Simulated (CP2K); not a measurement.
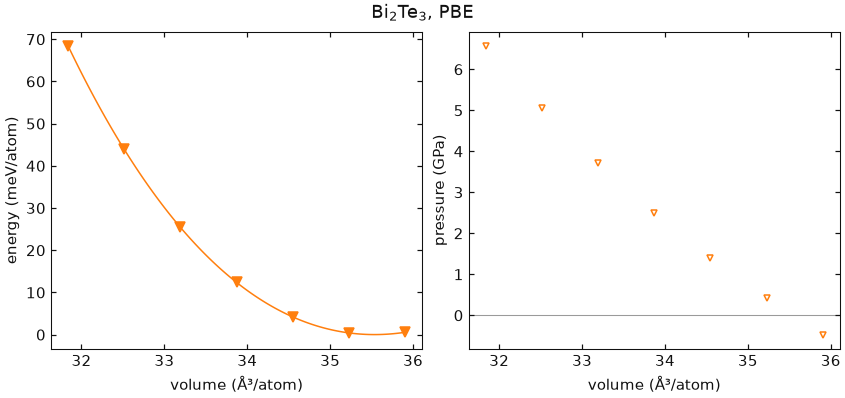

The picture above shows the energy and pressure against volume for Bi₂Te₃, space group R-3m (No. 166).

The given structure:
```
Bi Te
1.0
    10.47631    0.00000    0.00000
     9.55819    4.28883    0.00000
     9.55819    2.04614    3.76926
Bi Te
2 3
Direct
  0.60000 0.60000 0.60000
  0.40000 0.40000 0.40000
  0.79050 0.79050 0.79050
  0.20950 0.20950 0.20950
  0.00000 0.00000 0.00000
```

Computed with CP2K 2026.2: DFT in Gaussian orbitals with a plane-wave density, no spin polarisation; energies at scaled volumes of the given cell, shape and fractions fixed, counted from the fit's minimum, third-order Birch-Murnaghan fit. Level: PBE.

- k mesh: 7×7×7
- occupations: Fermi–Dirac
- smearing width: 0.05 eV
- potentials: GTH PBE with UZH TZVP basis
- density cutoff: 6123 eV
- program settings: ngrids 4, basis sets Bi TZVP-MOLOPT-PBE-GTH-q5, basis sets Te TZVP-MOLOPT-PBE-GTH-q6, cutoff ry 450 Ry, rel cutoff ry 60 Ry

What equilibrium volume and bulk modulus follow from the curve?

Answer. A third-order Birch–Murnaghan fit gives V0 = 35.53 Å³/atom, B0 = 46.5 GPa and B′ = 4.6.

Read off the course of the pressure.

Answer. It falls from 6.57 GPa at volume 31.84 Å³/atom to −0.47 GPa at 35.90 Å³/atom, and changes sign near 35.54 Å³/atom.

Keep in mind: spin-orbit coupling left out, heavy elements; shape and atomic fractions are frozen while scaling, which makes layered, chain and framework solids too stiff.

The PBE equation of state behind this (5 atoms in its input) needed 13 min on 2 threads of Intel Xeon 6975P-C (Granite Rapids). The host was shared with other jobs, which can slow a run.
